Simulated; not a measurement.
# InP: the dielectric function

InP in the cubic space group F4̄3m; a = 5.861 Å. The response was computed with PBE, for independent particles, on a mesh of 8 × 8 × 8 k-points, with Gaussian lines of 0.17 eV full width.

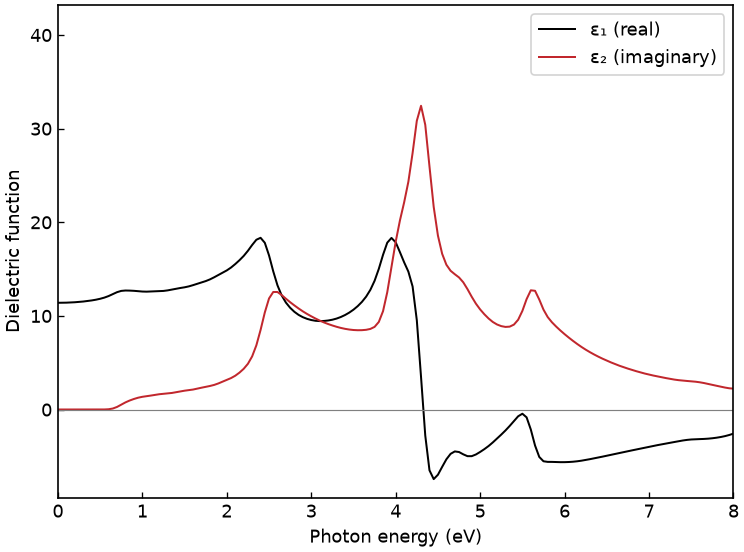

## Read from the plot

1. What refractive index does the plot give for light well below the gap?
2. At which photon energy is ε₂ largest?

## Answers

1. √11.39 = 3.37.
2. At 4.3 eV.

Weak waves in the curves can still stem from the k-mesh. Excitons are missing, so measured absorption is stronger near its onset. Local fields are left out too. The gap of PBE is as a rule too small: direct transitions that show just above it here may need more energy in the real crystal. Spin–orbit coupling, sizeable for In, isn't included.

Measured cost: 6.1 s on 4 threads of Arm Neoverse V1, shared host (SCF and optical response, PBE, InP, 2 atoms, k-mesh 7×7×7, cutoff 420 eV, dense mesh 8×8×8).
